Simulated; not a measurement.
# BP (111): a search for reconstruction, part 2 of 3

The task, for BP: test whether the (111) surface reconstructs in a wider cell.

DFT PBEsol, scalar-relativistic, plane waves, PAW. Earlier steps stand in the parts before.

## (4) Upper atoms moved at random, then relaxed

The upper atoms of the relaxed slab are moved at random to break the symmetry.

Input file input.yaml:

```yaml
crystal:
  lattice:
    - [6.3924896613, 0.0, 0.0]
    - [-1.5981224153, 2.7680292201, 0.0]
    - [0.0, 0.0, 20.8718766961]
  atoms:
    - { symbol: P, position: [0.5, 0.0, 0.3593352006] }
    - { symbol: P, position: [0.0, 0.0, 0.3593352006] }
    - { symbol: B, position: [0.1666666667, 0.6666666667, 0.3905940449] }
    - { symbol: B, position: [0.6666666667, 0.6666666667, 0.3905940449] }
    - { symbol: P, position: [0.6466464588, 0.635773385, 0.4883347493] }
    - { symbol: P, position: [0.1794703003, 0.6713891822, 0.4866816713] }
    - { symbol: B, position: [0.3393874577, 0.3335532749, 0.5175496862] }
    - { symbol: B, position: [0.8332263268, 0.3404334153, 0.5153561981] }
    - { symbol: P, position: [0.8681587773, 0.3012289358, 0.6360373762] }
    - { symbol: P, position: [0.3254185256, 0.319916208, 0.6087880541] }
    - { symbol: B, position: [0.5186741939, 0.1615371959, 0.6381698422] }
    - { symbol: B, position: [0.0687329565, -0.0502543369, 0.6228197547] }
basis:
  ecutwfc: 420
kpoints:
  mp_grid: { grid: [5, 9, 1] }
hamiltonian:
  xc: pbesol
scf:
  occupations: { method: gaussian, width: 0.05 }
output:
  forces: true
  eigenvalues: true
  write_density: true
  write_potential: true
  elf: true
  volumetric_format: npy
relax:
  adjacent_minimum: "off"
  f_tol: 0.02
  max_steps: 90
  constraints: [{ sites: [0, 1, 2, 3] }]
efield:
  axis: 3
  dipole_correction: true
  ramp_width: 0.04
```

Started as:

```bash
> dft run input.yaml --threads 2 --pin off --max-ram 5120MiB --backend cpu --events-out ev --progress --plain --runs-dir out
```

Standard output:

```text
Warning: RAYON_NUM_THREADS=2 ignored (pool sized by the plan → 2); use --threads N
Engine: dft, x86_64-unknown-linux-gnu
Pseudopotentials: kind: paw
Pseudopotential: P, paw, valence charge 5, recommended cutoff 420 eV (normal), P.paw
Pseudopotential: B, paw, valence charge 3, recommended cutoff 420 eV (normal), B.paw
Functional definition: PBEsol
  exchange = pbesol_x
  correlation = pbesol_c
Crystal: 12 atoms, lattice volume = 369.319 Å³
Basis set: ecut = 420 eV, 7253 PW (Γ), exchange–correlation on 90×48×288 points (8 copies of the dense FFT grid, shifted against one another)
Bands: 36, of which v1, the nominal top of the filled ones, is band 24 counted from 1 (23 counted from 0)
Symmetry: 1 space group operations
Space group: P1 (ITA 1), of the structure as read, at distance tolerance 7.2e-5 Å
k-points: 23 of 45 (time reversal used)
Non-local potential: P, projectors of the file, l = 0: 2, l = 1: 2, l = 2: 2
Non-local potential: B, projectors of the file, l = 0: 2, l = 1: 2, l = 2: 1
PAW form: soft (Blöchl's): semilocal exchange-correlation on the pseudo side does not see the compensation charge
PAW frozen core: P, regenerated for the run's functional, and the local potential with it (the file was generated under x = pbe(κ = 0.804, μ = 0.2195149727645171), c = pbe(β = 0.06672455060314922))
PAW frozen core: B, regenerated for the run's functional, and the local potential with it (the file was generated under x = pbe(κ = 0.804, μ = 0.2195149727645171), c = pbe(β = 0.06672455060314922))
PAW one-centre angular grid: P, 110 points (default); XC on 64 Gauss nodes
PAW one-centre angular grid: B, 110 points (default); XC on 64 Gauss nodes
Initial density: superposition of atomic densities (neutral atoms: chi_scale 0, normalization atom), corrected by the library's trained network
Initial wavefunctions: pseudopotential atomic-orbital guess
Functional: x = pbesol(κ = 0.804, μ = 0.12345679012345678), c = pbesol(β = 0.046)
SCF iter   1: F=—  HF=-5350.469973 eV  |F-HF|=—  |Δ(HF+E_count)|=         —  Δρ=5.79e-3  dr2=8.36e-1  ethr=1.77e-3  p=0.165 e·Å  D=8.10e-2 V/Å  ΔV_dip=-1.69 eV  dr2_dipole=4.09e-1  V_vac-E_F(+/−)=4.39/6.08 eV  ⟨swp⟩=9.2  Hψ=5541  notcnv=0  defer=49
efield: sawtooth ramp at fractional position 0.9788 (placed from the atoms, in the widest stretch of the axis that holds none; the zero of the levels goes with the place), width 0.0400; the density the first Hamiltonian is built on has a dipole p = 0.165 e·Å; the dipole correction subtracts the counter field D = 8.10e-2 V/Å, which shifts the + side's vacuum level by -1.69 eV against the − side's; the planar-averaged density in the ramp window peaks in size at 8.9e-5 e/Å³
preconditioner: auto → LDOS  [metal: Δε(μ)=0.021 eV  Ē_g=9.620 eV  σ=0.050 eV  W_gap=0.23  n_scr=34 (ndim 8)  ℏωp=13.4 eV  f_vac=0.534  D(μ)=5.27/eV (n_scr^D=24)  β→1.0]
SCF iter   2: F=—  HF=-5350.438919 eV  |F-HF|=—  |Δ(HF+E_count)|=   3.11e-2  Δρ=1.87e-3  dr2=3.31e-2  ethr=1.74e-3  p=0.147 e·Å  D=7.20e-2 V/Å  ΔV_dip=-1.50 eV  dr2_dipole=9.15e-3  V_vac-E_F(+/−)=4.49/6.00 eV  ⟨swp⟩=1.1  Hψ=1014  notcnv=0  defer=94
SCF iter   3: F=—  HF=-5350.437003 eV  |F-HF|=—  |Δ(HF+E_count)|=   1.92e-3  Δρ=5.13e-4  dr2=3.59e-3  ethr=6.90e-5  p=0.150 e·Å  D=7.34e-2 V/Å  ΔV_dip=-1.53 eV  dr2_dipole=1.37e-3  V_vac-E_F(+/−)=4.48/6.02 eV  ⟨swp⟩=2.1  Hψ=1191  notcnv=0  defer=144
SCF iter   4: F=—  HF=-5350.436846 eV  |F-HF|=—  |Δ(HF+E_count)|=   1.57e-4  Δρ=1.87e-4  dr2=3.60e-4  ethr=7.48e-6  p=0.148 e·Å  D=7.25e-2 V/Å  ΔV_dip=-1.51 eV  dr2_dipole=7.74e-6  V_vac-E_F(+/−)=4.49/6.01 eV  ⟨swp⟩=2.3  Hψ=1206  notcnv=0  defer=144
SCF iter   5: F=—  HF=-5350.436819 eV  |F-HF|=—  |Δ(HF+E_count)|=   2.71e-5  Δρ=9.97e-5  dr2=8.26e-5  ethr=7.49e-7  p=0.147 e·Å  D=7.21e-2 V/Å  ΔV_dip=-1.51 eV  dr2_dipole=4.70e-7  V_vac-E_F(+/−)=4.50/6.00 eV  ⟨swp⟩=2.0  Hψ=1128  notcnv=0  defer=144
SCF iter   6: F=—  HF=-5350.436813 eV  |F-HF|=—  |Δ(HF+E_count)|=   6.30e-6  Δρ=4.64e-5  dr2=1.53e-5  ethr=1.72e-7  p=0.147 e·Å  D=7.20e-2 V/Å  ΔV_dip=-1.50 eV  dr2_dipole=6.44e-7  V_vac-E_F(+/−)=4.50/6.00 eV  ⟨swp⟩=2.0  Hψ=1064  notcnv=0  defer=144
SCF iter   7: F=-5350.436810 eV  HF=-5350.436813 eV  |F-HF|=3.10e-6  |Δ(HF+E_count)|=   9.57e-8  Δρ=1.97e-5  dr2=4.15e-6  ethr=2.08e-8  p=0.147 e·Å  D=7.19e-2 V/Å  ΔV_dip=-1.50 eV  dr2_dipole=4.21e-7  V_vac-E_F(+/−)=4.50/6.00 eV  ⟨swp⟩=24.3  Hψ=9629  notcnv=0
SCF 1 converged in 7 iterations: F = -5350.436810 eV  dr2 = 4.15e-6
relax step   1: F+E_penalty+E_count = -5350.43680977 eV  Δ(F+E_penalty+E_count) = +0.000e0 eV  max|allowed force component| = 1.371e1 eV/Å  Δτ_max = 0.0000 Å  (7 SCF iters, dr2 threshold 1.00e-5 eV, accepted)
[... 12 lines left out ...]
relax step   2: F+E_penalty+E_count = -5353.72305090 eV  Δ(F+E_penalty+E_count) = -3.286e0 eV  max|allowed force component| = 7.439e0 eV/Å  Δτ_max = 0.1945 Å  (7 SCF iters, dr2 threshold 1.00e-4 eV, accepted)
[... 10 lines left out ...]
relax step   3: F+E_penalty+E_count = -5355.48195453 eV  Δ(F+E_penalty+E_count) = -1.759e0 eV  max|allowed force component| = 2.823e0 eV/Å  Δτ_max = 0.1905 Å  (6 SCF iters, dr2 threshold 1.00e-4 eV, accepted)
[... 10 lines left out ...]
relax step   4: F+E_penalty+E_count = -5355.88221281 eV  Δ(F+E_penalty+E_count) = -4.003e-1 eV  max|allowed force component| = 5.989e-1 eV/Å  Δτ_max = 0.1935 Å  (6 SCF iters, dr2 threshold 1.00e-4 eV, accepted)
[... 12 lines left out ...]
relax step   5: F+E_penalty+E_count = -5355.94076717 eV  Δ(F+E_penalty+E_count) = -5.855e-2 eV  max|allowed force component| = 4.628e-2 eV/Å  Δτ_max = 0.1415 Å  (7 SCF iters, dr2 threshold 2.24e-5 eV, accepted)
[... 10 lines left out ...]
relax step   6: F+E_penalty+E_count = -5355.94182022 eV  Δ(F+E_penalty+E_count) = -1.053e-3 eV  max|allowed force component| = 1.348e-2 eV/Å  Δτ_max = 0.0239 Å  (7 SCF iters, accepted)
WARN: The input density's exchange-correlation potential varies sharply where the density is thin. Do not read a vacuum level from v_tot or v_xc, or from such a field of the output density. On a cell that repeats whose density bears no net charge and no dipole along the vacuum's axis use v_es (v_loc + v_h of the components); under efield.dipole_correction with no amplitude use v_es + v_field, which holds any external_charges[].barrier, or the levels of the report's work_function block, which leave it out; under a non-zero efield.amplitude the vacuum is tilted and has no level; on a cell that repeats and bears such a dipole with no correction it is tilted too, and efield.dipole_correction with no amplitude gives each side of its ramp a level where efield: is served; in a cell that repeats whose density bears a net charge (total_charge, or a fill off its count) it is curved and has none; of a slab under crystal.periodic whose density bears no net charge use v_es, which has a level on each side, short of where the two are joined; of another it falls or rises all the way out and has none; of a slab beside external_charges read slab_vacuum_level instead, which it has where they leave it neutral. The grid or the basis barely resolves most such structure, and the values can differ between equally converged runs; as a rule a tighter scf.convergence.dr2_threshold does not remove it. Where the density itself ripples (under the LDA too) a higher basis.ecutwfc lessens it. The files hold the spikes' plane waves up to the density's cutoff. Files: v_tot and the like, and their columns of v_z.tsv (output.write_potential); v_xc and the like, and their columns of v_comp_z.tsv (output.write_potential_components); where files of the output density stand in their place, no point of their own thin density is over the threshold below, and this is of outcome.potential() and, of a run that writes arrays (npy), the arrays of these names. Measured: with its Gaussian average of σ = 0.25 Å subtracted twice, the exchange-correlation potential is over 0.1 eV at 20 of the grid points where the equally averaged density (valence and model cores) is under 1e-3 e/Å³, and 0.176 eV at the most among them, at an averaged density of 5.2e-7 e/Å³. See output.write_potential in the manual, Limitations
SCF converged after 7 iterations
Free energy (F): -5355.941820 eV
Harris-Foulkes:  -5355.941820 eV  (|F-HF|=2.81e-8)
Internal energy: -5355.936601 eV  (E = F + TS)
E sigma→0 (E₀):  -5355.939211 eV
Entropy (-TS):   -0.005219 eV (-0.435 meV/atom)
Fermi energy:    0.266792 eV
Dipole field:    D = 0.075370 V/Å  (p = 0.153830 e·Å, saw-weighted, corrected)
Work function:   Φ+ = 4.4316 eV   Φ− = 6.0047 eV
Levels:          The Fermi level and band energies are counted from a zero that moves with the ramp; work functions are not
--- Per-component energies (eV) ---
  E_band       = -289.296905
  E_kinetic    = 716.463127
  E_local      = -16735.551935  (includes V_loc(G=0)·N_el)
  E_nonlocal   = 274.574181
  E_hartree    = 8055.278087
  E_xc         = -558.498942
  E_vxc        = -593.317561  (∫ρ·V_xc dr)
  E_paw        = -3777.760800  (= ΣΔE_a)
  E_vpaw       = -62.144927  (= ΣTr[D̂ρ^β])
  E_aug_tail   = 0.000003  (compensation charges beyond the density's cutoff)
  E_efield     = 0.005797  (sawtooth field / dipole correction)
  E_vefield    = 0.117951  (∫n·V_field dr)
  E_ewald      = 6669.189039
  E_core_change = 0.364842  (= ΣΔE_core)
  E_smearing   = -0.005219  (= −TS)
  E_closure    = 0.000000  (closes the sum)
  Σ components = -5355.941820   (vs F -5355.941820, Δ=0.00e0)
--- Forces (eV/Å), atoms counted from 1 ---
  atom   1  P      0.00573630     0.00550401     0.56202891
  atom   2  P      0.00584027     0.00563449     0.56207083
  atom   3  B      0.00285292    -0.00634448    -0.56796201
  atom   4  B      0.00302053    -0.00626032    -0.56880336
  atom   5  P     -0.01047423     0.00538215    -0.00159813
  atom   6  P     -0.00858652     0.00477104    -0.00379760
  atom   7  B      0.00602621    -0.00038697     0.01330518
  atom   8  B      0.00759413    -0.00103044     0.01348369
  atom   9  P      0.00386795    -0.00068772    -0.00291485
  atom  10  P      0.00413041    -0.00040738    -0.00174456
  atom  11  B     -0.01022341    -0.00314639    -0.00247711
  atom  12  B     -0.00964799    -0.00295853    -0.00151620
  max |Σ_I F_I| component: 1.37e-4 eV/Å
--- Band table (eV; the first three rows and the last of 23) ---
  k-point 0: bands = ["-15.1848", "-13.9115", "-12.1894", "-12.1232", "-11.3099", "-9.7213", "-9.0888", "-8.0201", "-7.3514", "-7.1807", "-4.3920", "-4.2963", "-4.0957", "-3.3448", "-3.0589", "-2.1080", "-2.1021", "-1.6527", "-0.9841", "-0.9817", "-0.5887", "-0.2305", "0.3111", "0.3137", "0.3163", "1.6706", "1.7115", "2.7549", "3.8717", "3.9221", "3.9288", "3.9462", "4.2809", "4.2841", "4.5880", "4.5908"]
[... 3 lines left out ...]
--- Relaxed structure (6 steps of the walk, 6 accepted, 0 SCFs on fresh bases) ---
  F+E_penalty+E_count = -5355.94182022 eV   max|allowed force component| = 1.348e-2 eV/Å
  atoms:
    - { symbol: P, position: [0.5, 0.0, 0.35933520059999996] }
    - { symbol: P, position: [0.0, 0.0, 0.35933520059999996] }
    - { symbol: B, position: [0.16666666669999997, 0.6666666667, 0.39059404489999994] }
    - { symbol: B, position: [0.6666666667, 0.6666666667, 0.39059404489999994] }
    - { symbol: P, position: [0.6672895879294883, 0.6651928313098091, 0.48676112252946724] }
    - { symbol: P, position: [0.1672761803673411, 0.665193273505582, 0.48676931150880576] }
    - { symbol: B, position: [0.33399842833534676, 0.332016707046631, 0.5157150628463756] }
    - { symbol: B, position: [0.8339812076052566, 0.3320138002910176, 0.5157170852389746] }
    - { symbol: P, position: [0.8343153618137937, 0.3337578101744537, 0.616886308306533] }
    - { symbol: P, position: [0.334324088525733, 0.3337568133433168, 0.6168732573056167] }
    - { symbol: B, position: [0.5009804996523758, 0.0005290749901295737, 0.6341472448629404] }
    - { symbol: B, position: [0.0009856592555447098, 0.0005443003223482663, 0.6341358918853746] }
```

It took 63 s on 2 threads of Intel Xeon 6975P-C (Granite Rapids), shared host; peak memory 0.74 GiB.

Step by step:

```
step  E - E(step 1) (eV/cell)  largest force component (eV/Å)
   1                   0.0000                         13.7053
   2                  -3.2862                          7.4387
   3                  -5.0451                          2.8226
   4                  -5.4454                          0.5989
   5                  -5.5040                          0.0463
   6                  -5.5050                          0.0135
```

Step 1 is the start.

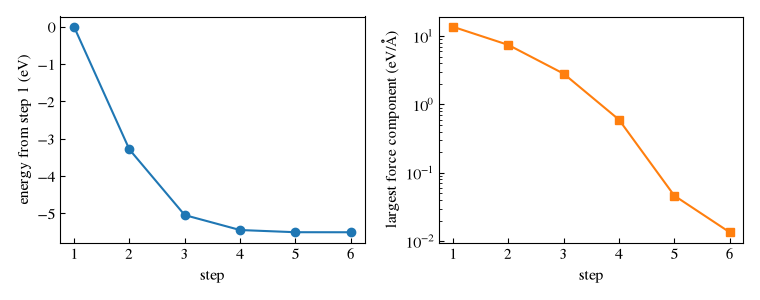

Energy and largest force along the relaxation.

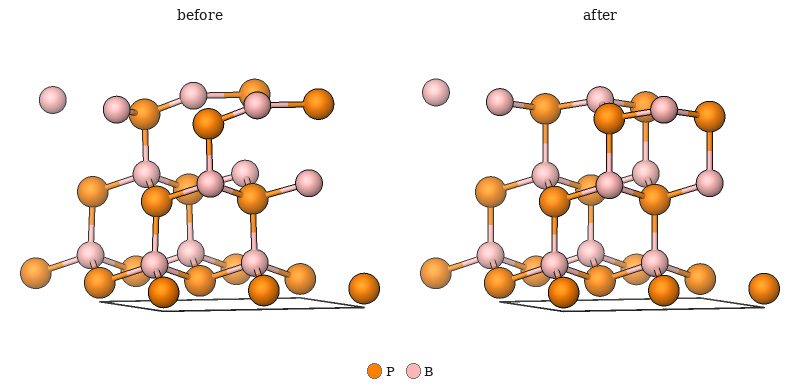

The structure before (left) and after (right) the relaxation, drawn at the same scale.

From the log: work function 4.43 eV (top face), 6.00 eV (bottom face); dipole along +c 0.154 e·Å per cell.

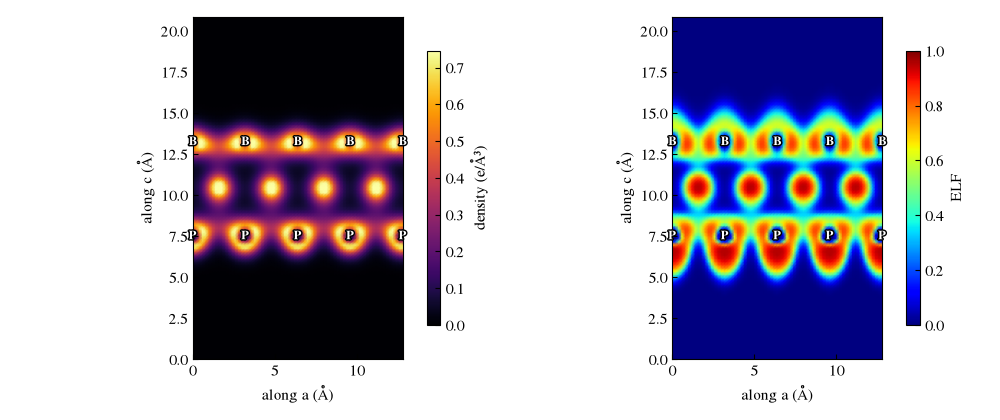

Density (left) and ELF (right) in a lattice plane of the grid's cell (edges 6.39 and 20.87 Å, at 0.000 of the third edge), which holds P and B. Only atoms in the plane are labelled; the density scale stops at 0.75 e/Å³. Both are smooth fields of the valence electrons: close to the nuclei they are not physical.

Maxima of ELF outside the ion cores: 0.96 beside P, off the lines to its neighbours, 1.1 Å from P; 0.95 on the B–P line, 1.0 Å from B; 0.93 on the P–B line, 1.0 Å from P.

[end of part 2 of 3]
